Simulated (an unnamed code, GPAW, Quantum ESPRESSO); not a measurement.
# Monolayer T-NiO2: surface electronic structure, part 7 of 7

How far below the vacuum do the levels of monolayer T-NiO2 lie, and where along the normal do they sit?

unnamed code, Quantum ESPRESSO 7.5 and GPAW 26.7.0; DFT, LDA+U, plane-wave PAW, default files, scalar-relativistic (the session's first sound run).

So far, ionisation potential, upper face (eV): step 3 (relaxing the atoms, LDA+U) 8.95; step 4 (layer-resolved bands, DOS and potential, LDA+U) 8.94; step 6 (Quantum ESPRESSO: planar potential) 8.95.

**9. GPAW, plane waves**

This step: DFT, LDA+U, PAW datasets of GPAW, plane waves, scalar-relativistic (GPAW 26.7.0).

GPAW, with its own PAW datasets and plane waves, is a further check on the main run's cell.

run.py reads:

```python
import json
import numpy as np
from ase import Atoms
from ase.parallel import paropen
from gpaw import GPAW, PW, FermiDirac, Mixer, MixerDif, setup_paths

atoms = Atoms(['O', 'Ni', 'O'],
              cell=[[2.798782, 0.0, 0.0], [-1.399391, 2.423816, 0.0], [0.0, 0.0, 16.903089]],
              scaled_positions=[[0.666667, 0.333333, 0.553974], [-0.0, 0.0, 0.5], [0.333333, 0.666667, 0.446026]],
              pbc=(True, True, True),
              magmoms=[0.0, 1.0, 0.0])
params = dict(mode=PW(500),
              xc='LDA',
              kpts={'size': (12, 12, 1), 'gamma': True},
              occupations=FermiDirac(0.02),
              nbands=-8,
              maxiter=200,
              txt='gs.txt',
              mixer=MixerDif(0.05, 8, 80),
              setups={'Ni': ':d,6.2'})
atoms.calc = calc = GPAW(**params)
atoms.get_potential_energy()
ef = calc.get_fermi_level()
nk, ns = len(calc.get_ibz_k_points()), calc.get_number_of_spins()
out = dict(free=atoms.get_potential_energy(force_consistent=True), ef=ef, nel=calc.get_number_of_electrons(), cell=atoms.cell[:], frac=atoms.get_scaled_positions(wrap=False),
           eig=[[calc.get_eigenvalues(k, s) for k in range(nk)] for s in range(ns)], forces=atoms.get_forces(apply_constraint=False), moments=atoms.get_magnetic_moments())
out['v'] = calc.get_electrostatic_potential().mean(axis=(0, 1))
out['site_potential'] = calc.get_atomic_electrostatic_potentials()
dos = calc.dos(shift_fermi_level=False)
e = ef + np.arange(-30, 12, 0.05)
out['e'], out['dos'] = e - ef, dos.raw_dos(e, width=0.12)
kpts = [[0.333333, 0.333333, 0.0], [0.316667, 0.316667, 0.0], [0.3, 0.3, 0.0], [0.283333, 0.283333, 0.0], ..., [0.35, 0.3, 0.0]]  # list cut here
bands = calc.fixed_density(kpts=kpts, symmetry='off', txt='bands.txt', convergence={'bands': -2})
out['band_e'] = [[bands.get_eigenvalues(k, s) for k in range(len(kpts))] for s in range(ns)]
bands.write('bands.gpw', mode='all')
with paropen('out.json', 'w') as f:
    json.dump(out, f, default=lambda a: a.tolist())
```

Command:

```
$ OMP_NUM_THREADS=1 mpirun -n 4 gpaw python run.py > run.log
```

Numbers of over 12 decimals in the logs are rounded to 6 here.

Output:

```text
__  _  _
 | _ |_)|_||  |
 |__||  | ||/\| - 26.7.0

units:  Angstrom and eV
cores:  4
OpenMP: True

Versions:

Paths:

Git-hashes:

OMP_NUM_THREADS: 1

Environment variables:
  GPAW_CPUPY:          False
  GPAW_DEBUG:          False
  GPAW_MPI_BACKEND:    cgpaw
  GPAW_MPI_OPTIONS:    None
  GPAW_NO_C_EXTENSION: False
  GPAW_NO_GPU_MPI:     False
  GPAW_TRACE:          False
  GPAW_USE_GPUS:       False

Input parameters:
  mode=PW(ecut=500.0),
  kpts=MonkhorstPack(size=(12, 12, 1), gamma=True),
  maxiter=200,
  mixer=Pulay(name='pulay', nmaxold=8, beta=0.05, weight=80, sigma=0.015, g_ss=None),
  nbands=-8,
  occupations=Occupations(name='fermi-dirac', width=0.02, fixmagmom=False),
  setups={'Ni': ':d,6.2'},
  xc=XC(name='LDA')

Diagonalizing LCAO Hamiltonian
Converting LCAO to pw mode

           O
       Ni
        O

Atoms  # Å, Bohr magnetons
|   | symbol |         x |        y |        z |    initial magnetic moments |
|---|--------|-----------|----------|----------|-----------------------------|
| 0 |      O |  1.399392 | 0.807938 | 9.363872 | ( 0.0000,  0.0000,  0.0000) |
| 1 |     Ni |  0.000000 | 0.000000 | 8.451545 | ( 0.0000,  0.0000,  1.0000) |
| 2 |      O | -0.000001 | 1.615878 | 7.539217 | ( 0.0000,  0.0000,  0.0000) |

Unit cell  # Å
| periodic |         x |        y |         z |   lengths |     angles |
|----------|-----------|----------|-----------|-----------|------------|
|      yes |  2.798782 | 0.000000 |  0.000000 |  2.798782 |  90.000000 |
|      yes | -1.399391 | 2.423816 |  0.000000 |  2.798782 |  90.000000 |
|      yes |  0.000000 | 0.000000 | 16.903089 | 16.903089 | 120.000003 |

Number of symmetries: 2
Symmetry operations  # r_c * U_cc + t_c -> r_c
|   | kind |            matrix            |
|---|------|------------------------------|
| 0 |  E   |  1, 0, 0,  0, 1, 0,  0, 0, 1 |
| 1 |  i   | -1, 0, 0,  0,-1, 0,  0, 0,-1 |

BZ-sampling:
  Number of BZ points: 144
  Number of IBZ points: 74

  Monkhorst-Pack size: [12, 12, 1]
  Monkhorst-Pack shift: [0.041667, 0.041667, 0.0]

K-points  # in reciprocal-cell coordinates
|     |                                coordinates |     weight |
|-----|--------------------------------------------|------------|
|   0 | ( -0.00000000,  -0.00000000,   0.00000000) | 0.00694444 |
|   1 | ( -0.00000000,   0.08333333,   0.00000000) | 0.01388889 |
|   2 | ( -0.00000000,   0.16666667,   0.00000000) | 0.01388889 |
|   3 | ( -0.00000000,   0.25000000,   0.00000000) | 0.01388889 |
|   4 | ( -0.00000000,   0.33333333,   0.00000000) | 0.01388889 |
|   5 | ( -0.00000000,   0.41666667,   0.00000000) | 0.01388889 |
|   6 | ( -0.00000000,   0.50000000,   0.00000000) | 0.00694444 |
|   7 | (  0.08333333,  -0.41666667,   0.00000000) | 0.01388889 |
|   8 | (  0.08333333,  -0.33333333,   0.00000000) | 0.01388889 |
|   9 | (  0.08333333,  -0.25000000,   0.00000000) | 0.01388889 |
| ... |                                            |            |
|  73 | (  0.50000000,   0.50000000,   0.00000000) | 0.00694444 |

Plane wave coefficients: 2931
Cutoff: 500.0 eV

Spin-components: 2 (collinear spins)
Bands:           22
Projectors:      16
Spin-degeneracy: 1
Datatype:        complex128

  Storage: CPU
  Wave functions: 151_338_880 bytes (37_834_720 per core)
  Projectors: 79_108_960 bytes (19_777_240 per core)

Parallelization:
  kpt:    4
  domain: 1
  band:   1

Density:
  Valence electrons: 28.0
  Components: 2
  Grid points: [15 15 90]
  Charge: 0.0  # |e|

Potential:
  Grid points: [15 15 90]

species:
  O:
    name:    Oxygen
    Z:       8.0
    valence: 6
    core:    2
    charge:  0.0  # [|e|]
    file:    O.LDA.gz
    compensation charges:
      type: gauss
      rc: 0.21  # [Å]
      lmax: 2
    cutoffs:
      filter: 1.17  # [Å]
      core: 0.83  # [Å]
    projectors
    | kind |    occ | energy [eV] | rcut [Å] |
    |------|--------|-------------|----------|
    |   2s |  2.000 |     -23.752 |    0.688 |
    |   2p |  4.000 |      -9.195 |    0.598 |
    |    s |        |       3.459 |    0.688 |
    |    p |        |      18.016 |    0.598 |
    |    d |        |       0.000 |    0.619 |

    Using partial waves for O as LCAO basis

  Ni:
    name:    Nickel
    Z:       28.0
    valence: 16
    core:    12
    charge:  0.0  # [|e|]
    Hubbard: {U: 6.2,  # eV
              l: 2,
              scale: True}
    file:    Ni.LDA.gz
    compensation charges:
      type: gauss
      rc: 0.36  # [Å]
      lmax: 2
    cutoffs:
      filter: 2.14  # [Å]
      core: 1.98  # [Å]
    projectors
    | kind |    occ | energy [eV] | rcut [Å] |
    |------|--------|-------------|----------|
    |   4s |  2.000 |      -5.858 |    1.164 |
    |   3p |  6.000 |     -71.266 |    1.207 |
    |   4p |  0.000 |      -1.338 |    1.207 |
    |   3d |  8.000 |      -9.141 |    1.138 |
    |    s |        |      21.353 |    1.164 |
    |    d |        |      18.071 |    1.138 |

    Using partial waves for Ni as LCAO basis

Reference energy: -45356.412007  # eV

eigensolver:
  PPCG
  Converge bands: occupied
  niter=2

density mixing:
  Pulay-Mixer
  Linear mixing parameters: 0.05
  Old densities: 8
  Fourier metric: weight=80, sigma=0.015

occupation numbers:
  Fermi-Dirac:
    width: 0.0200  # eV

poisson solver:
  ecut: 4000.0  # eV

xc functional:
  name: None

convergence criteria:
- Maximum [total energy] change in last 3 cyles: 0.0005 eV / valence electron
- Maximum integral of absolute [dens]ity change: 0.0001 electrons / valence electron
- Maximum integral of absolute [eigenst]ate change: 4e-08 eV^2 / valence electron
maximum number of iterations: 200

SCF iterations
|iter     |      energy | eigst |  dens |  magmom |
|---------|-------------|-------|-------|---------|
|iter:   1|  -17.533226 | +0.24 |       |  +1.0002|
|iter:   2|  -17.551094 | -1.38 | -1.05 |  +0.9503|
|iter:   3|  -17.738777 | -1.49 | -1.10 |  +0.7958|
|iter:   4|  -18.335280 | -2.04 | -1.22 |  +0.3544|
|iter:   5|  -18.333845 | -3.59 | -1.60 |  +0.3552|
|iter:   6|  -18.560637 | -2.32 | -1.61 |  +0.0008|
|iter:   7|  -18.560683 | -4.44 | -2.25 |  +0.0007|
|iter:   8|  -18.561008c| -5.30 | -2.25 |  -0.0007|
|iter:   9|  -18.566653c| -3.64 | -2.26 |  +0.0017|
|iter:  10|  -18.567886c| -4.10 | -2.29 |  -0.0191|
|iter:  11|  -18.567713c| -3.85 | -2.36 |  -0.0135|
|iter:  12|  -18.572155c| -3.63 | -2.53 |  -0.0043|
|iter:  13|  -18.573431c| -4.43 | -2.46 |  -0.0015|
|iter:  14|  -18.573896c| -5.57 | -2.52 |  -0.0010|
|iter:  15|  -18.577084c| -3.81 | -2.51 |  +0.0015|
|iter:  16|  -18.577160c| -5.41 | -3.10 |  -0.0002|
|iter:  17|  -18.577224c| -6.29 | -3.19 |  -0.0003|
|iter:  18|  -18.577660c| -4.74 | -3.21 |  +0.0026|
|iter:  19|  -18.577693c| -6.04 | -3.52 |  +0.0024|
|iter:  20|  -18.577703c| -7.10 | -3.59 |  +0.0024|
|iter:  21|  -18.577727c| -6.57 | -3.60 |  +0.0004|
|iter:  22|  -18.577723c| -7.53c| -3.70 |  +0.0002|
|iter:  23|  -18.577785c| -5.91 | -3.72 |  -0.0001|
|iter:  24|  -18.577787c| -7.59c| -3.99 |  -0.0001|
|iter:  25|  -18.577796c| -7.19 | -4.05c|  -0.0002|
|iter:  26|  -18.577799c| -7.52c| -4.32c|  -0.0001|

Converged in 26 steps
Energy contributions relative to reference atoms: (reference = -45356.412007)

Energy contributions:
  Kinetic:          19.994624
  Coulomb:         -18.097334
  Zero:             -0.098994
  External:          0.000000
  Xc:              -20.376094
  Entropy:          -0.000000
  Spinorbit:         0.000000
  ----------------------------
  Free energy:     -18.577799
  Extrapolated:    -18.577799

dipole moment: (-2.939688, -5.091688, 0.000009)  # |e|*Ang

Total magnetic moment: (0.000000, 0.000000, -0.000089)

Local magnetic moments
|        x |        y |         z |
|----------|----------|-----------|
| 0.000000 | 0.000000 | -0.001018 |  # O    0
| 0.000000 | 0.000000 |  0.003413 |  # Ni   1
| 0.000000 | 0.000000 | -0.001018 |  # O    2

Fermi level: -5.336
Eigenvalues  # (at kpt = [-0.000, -0.000, 0.000])
| band index |      eig [eV] | occ [0-1] |      eig [eV] | occ [0-1] |
|------------|---------------|-----------|---------------|-----------|
|          0 |       -68.885 |     1.000 |       -68.882 |     1.000 |
|        ... |               |           |               |           |
|          6 |       -11.505 |     1.000 |       -11.510 |     1.000 |
|          7 |       -11.503 |     1.000 |       -11.506 |     1.000 |
|          8 |        -9.428 |     1.000 |        -9.413 |     1.000 |
|          9 |        -9.416 |     1.000 |        -9.399 |     1.000 |
|         10 |        -6.703 |     1.000 |        -6.704 |     1.000 |
|         11 |        -6.650 |     1.000 |        -6.653 |     1.000 |
|         12 |        -6.346 |     1.000 |        -6.348 |     1.000 |
|         13 |        -6.346 |     1.000 |        -6.348 |     1.000 |
|         14 |        -2.784 |     0.000 |        -2.780 |     0.000 |
|         15 |        -2.784 |     0.000 |        -2.780 |     0.000 |
|         16 |         2.079 |     0.000 |         2.078 |     0.000 |
|         17 |         2.670 |     0.000 |         2.670 |     0.000 |
|         18 |         3.115 |     0.000 |         3.115 |     0.000 |
|         19 |         4.454 |     0.000 |         4.454 |     0.000 |
|         20 |         4.707 |     0.000 |         4.707 |     0.000 |
|         21 |         6.017 |     0.000 |         6.016 |     0.000 |

Gap: 1.945 eV
Transition (v -> c):
  (s=0, k=26, n=13, [0.17, 0.17, 0.00]) -> (s=0, k=36, n=14, [0.25, -0.00, 0.00])
Direct/indirect transitions are different
Direct gap: 1.975 eV
Transition at: (s=0, k=36, n=13, [0.25, -0.00, 0.00])

Forces  # eV/Ang
|        x |        y |        z |
|----------|----------|----------|
| -0.00017 |  0.00186 | -0.19595 |  # O    0
|  0.00000 |  0.00000 |  0.00000 |  # Ni   1
|  0.00017 | -0.00186 |  0.19595 |  # O    2

  Forces:   0.219  #

Max RSS: 302.379  # MiB
```

Hardware: 4 MPI ranks of Intel Xeon Platinum 8259CL at 2.50GHz (Skylake/Cascade Lake), shared host.

This step gave:

- free energy: -18.58 eV
- Fermi energy: -5.336 eV
- site moments: -0.001, 0.003, -0.001 μB
- absolute magnetization: 0.005450 μB
- gap on the k-mesh: 1.945 eV
- ionisation potential, upper face: 8.933 eV
- upper vacuum level less the lowest empty level (Kohn–Sham affinity): 7.032 eV
- ionisation potential, lower face: 8.933 eV
- gap on the path: 1.901 eV

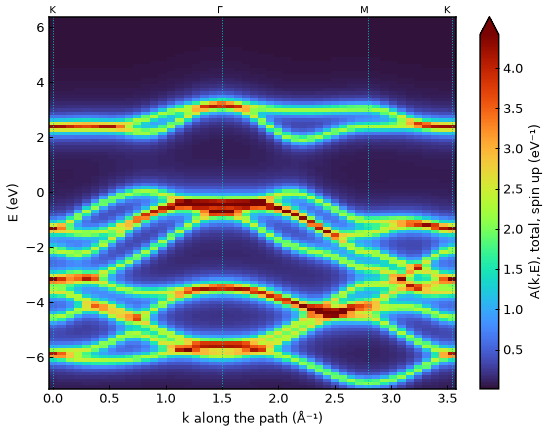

A(k,E), total, spin up over k along the path and E. Zero: valence-band maximum.

Peaks of A(k,E) at the labelled points: for each region the eleven nearest the zero at most, each over 6 % of that point's highest, and the highest may be left out; weight and spread sum the levels within three half widths or 0.3 eV, so near peaks share levels. Peaks of the spectral function, the first 40 of 66 rows:

| point | weight on | E (eV) | A (1/eV) | weight near the peak | rms spread of levels (eV) |
| --- | --- | --- | --- | --- | --- |
| K | total | -5.88 | 8.6 | 4 | 0.004 |
| K | total | -4.56 | 4.576 | 2 | 0.001 |
| K | total | -3.6 | 5.315 | 6 | 0.213 |
| K | total | -3.16 | 9.117 | 4 | 0.002 |
| K | total | -2.1 | 4.783 | 2 | 0.001 |
| K | total | -1.3 | 8.713 | 4 | 0.003 |
| K | total | 2.38 | 8.48 | 4 | 0.004 |
| K | top | -5.88 | 0.209 | 0.097 | 0.004 |
| K | top | -4.56 | 0.119 | 0.052 | 0.001 |
| K | top | -3.16 | 0.4 | 0.183 | 0.002 |
| K | top | -2.1 | 0.183 | 0.069 | 0.001 |
| K | top | -1.3 | 0.768 | 0.359 | 0.003 |
| K | top | 2.38 | 0.52 | 0.245 | 0.004 |
| K | middle | -5.88 | 2.902 | 1.352 | 0.004 |
| K | middle | -4.54 | 0.987 | 0.401 | 0.001 |
| K | middle | -3.62 | 2.855 | 1.195 | 0.001 |
| K | middle | -3.16 | 3.094 | 1.322 | 0.002 |
| K | middle | -2.1 | 0.594 | 0.198 | 0.001 |
| K | middle | -1.3 | 2.45 | 1.134 | 0.003 |
| K | middle | 2.38 | 1.873 | 0.883 | 0.004 |
| Γ | total | -5.9 | 5.581 | 6 | 0.171 |
| Γ | total | -5.56 | 9.161 | 6 | 0.171 |
| Γ | total | -3.46 | 8.555 | 4 | 0.011 |
| Γ | total | -0.7 | 9.762 | 8 | 0.167 |
| Γ | total | -0.4 | 10.04 | 8 | 0.167 |
| Γ | total | 3.18 | 8.508 | 4 | 0.002 |
| Γ | top | -5.92 | 0.364 | 0.194 | 0.125 |
| Γ | top | -3.46 | 0.07 | 0.031 | 0.011 |
| Γ | top | -0.72 | 1.023 | 0.559 | 0.116 |
| Γ | top | 3.18 | 0.213 | 0.1 | 0.002 |
| Γ | middle | -5.88 | 2.23 | 2.729 | 0.161 |
| Γ | middle | -5.56 | 4.471 | 2.729 | 0.161 |
| Γ | middle | -3.46 | 3.144 | 1.472 | 0.011 |
| Γ | middle | -0.72 | 2.22 | 1.459 | 0.154 |
| Γ | middle | -0.42 | 1.411 | 1.459 | 0.154 |
| Γ | middle | 3.18 | 0.769 | 0.359 | 0.002 |
| M | total | -6.92 | 4.31 | 2 | 0 |
| M | total | -4.52 | 5.552 | 4 | 0.158 |
| M | total | -4.18 | 7.049 | 6 | 0.207 |
| M | total | -3.34 | 5.005 | 2 | 0.003 |

From the valence-band maximum. Planar mean, electrostatic potential against z:

| z (Å) | planar mean, electrostatic potential (eV) |
| --- | --- |
| 0 | 8.93 |
| 2 | 8.93 |
| 4 | 8.93 |
| 6 | 8.83 |
| 8 | -8.61 |
| 10 | 5.98 |
| 12 | 8.93 |
| 14 | 8.93 |
| 16 | 8.93 |

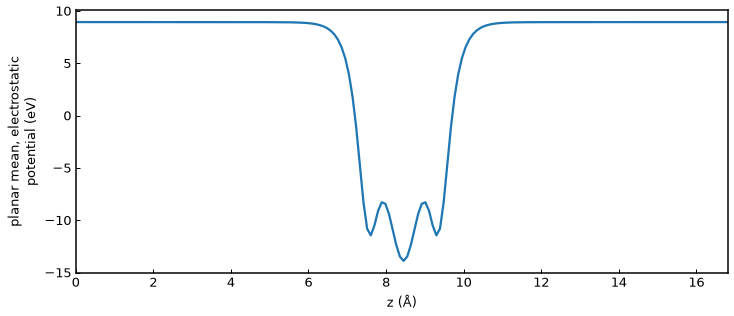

Planar mean, electrostatic potential against z.

The DOS has structure finer than the step of the table below, so its rows give means over 1 eV, whole bins alone (the curve runs from -20.0 to 7.97 eV). Peaks (eV: height): -16.3: 4.79, -4.2: 5.87, -3.7: 4.95, -1.3: 4.67, -0.5: 3.76, 2.4: 5.54, 3.0: 3.91.

Table of DOS by E, zero at the valence-band maximum; means over each step:

| E (eV) | DOS (states/eV/cell) |
| --- | --- |
| -19 | 0.182 |
| -18 | 0.678 |
| -17 | 1.62 |
| -16 | 1.52 |
| -15 | 0 |
| -14 | 0 |
| -13 | 0 |
| -12 | 0 |
| -11 | 0 |
| -10 | 0 |
| -9 | 0 |
| -8 | 0 |
| -7 | 0.510 |
| -6 | 2.03 |
| -5 | 2.33 |
| -4 | 4.16 |
| -3 | 2.05 |
| -2 | 2.04 |
| -1 | 3.44 |
| 0 | 1.43 |
| 1 | 0 |
| 2 | 2.01 |
| 3 | 1.99 |
| 4 | 0 |

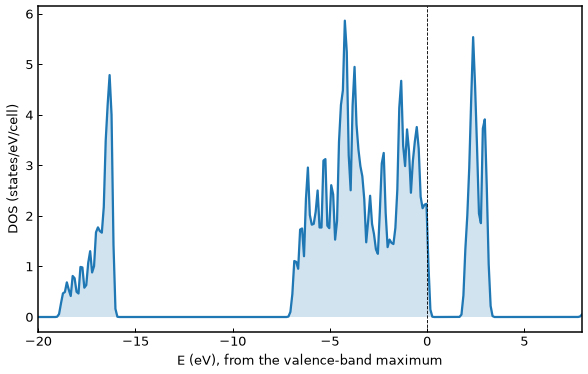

DOS, plotted against E.

Levels are drawn here with a half width of 0.15 eV, so heights of A(k,E) don't compare between steps with other widths.

**10. Cross-check between programs**

Each program ran the same cell and functional with its own potentials and basis. Levels are from each run's zero of energy.

| quantity | unnamed code | QE | GPAW |
| --- | --- | --- | --- |
| ionisation potential, upper face (eV) | 8.95 | 8.97 | 8.95 |
| gap on the path (eV) | 1.77 | 1.81 | 1.90 |
| level at K (eV) | -2.10 | -2.10 | -2.10 |
| level at K (eV) | -2.10 | -2.10 | -2.10 |
| level at K (eV) | -1.24 | -1.31 | -1.31 |
| level at K (eV) | -1.24 | -1.31 | -1.31 |
| level at Γ (eV) | -0.66 | -0.70 | -0.70 |
| level at Γ (eV) | -0.66 | -0.70 | -0.70 |
| level at Γ (eV) | -0.41 | -0.41 | -0.40 |
| level at Γ (eV) | -0.41 | -0.41 | -0.40 |
| level at M (eV) | -1.49 | -1.52 | -1.49 |
| level at M (eV) | -1.49 | -1.52 | -1.49 |
| level at M (eV) | -1.05 | -1.04 | -1.04 |
| level at M (eV) | -1.05 | -1.04 | -1.04 |

**11. Summary of results**

```yaml
ionisation_potential: 8.94 eV
electron_affinity_kohn_sham: 7.16 eV
```

**Reading.** The valence top of monolayer T-NiO2 lies 8.94 eV below the vacuum and the lowest empty level 7.16 eV. The gap on the path is indirect, from a point between K and Γ to a point between Γ and M. The scalar-relativistic gap is 0.43 eV wider than in the crystal as given, the usual direction, since the bands that disperse along the stacking narrow in few sheets; relaxation of the sheet may add to it. At 21.2 eV the valence spectrum has its highest listed peaks within 10.8 eV at 0.7 eV (O 2p) and 4.1 eV (O 2p). At 1486.7 eV the valence spectrum has its highest listed peaks within 13 eV at 1.3 eV (Ni 3d) and 4.2 eV (Ni 3d), and the deeper O 2s line at 16.6 eV is higher still. The shell named is the one with most of the intensity, cross sections included, not always the one with most states there. In the main run, from 1486.7 eV towards hard X-rays the O 2s share grows by 32 points, as its cross section falls more slowly with photon energy than those of the shells it gains on. The plane-wave programs agree on the ionisation potential, upper face to 0.02 eV. The plane-wave programs agree on the gap on the path to 0.13 eV. Over the 12 levels in this table, those of QE differ from the unnamed code's by 0.027 eV on average and 0.073 eV at most, matching each to the nearest level within 0.3 eV. Over the 12 levels in this table, those of GPAW differ from the unnamed code's by 0.021 eV on average and 0.066 eV at most, matching each to the nearest level within 0.3 eV. The structure comes from a computed Materials Project entry, not from a measurement. The in-plane lattice is the parent's, not this functional's own, and band edges are sensitive to such strain. Where the k-mesh misses a band edge that the path finds, ionisation potential and affinity are moved to the path's edges (steps: bands, qe potential and gpaw). The affinity uses the Kohn–Sham gap, which is too small, so the true affinity is lower and the true ionisation potential usually higher.

[Logs are printed without paths, hosts, clocks, repeated set-up lines and the standing remarks that a program may print on its own settings, such as how far it seeks lower states.]

[Hosts, paths, dates, database ids (printed as entryN), source tags and the programs' standing remarks are cut or masked in the printed files.]

[Maps of the electrostatic potential energy from the unnamed code leave out the sawtooth potential of an applied field or a dipole correction, so their vacuum need not be flat; work functions include it.]
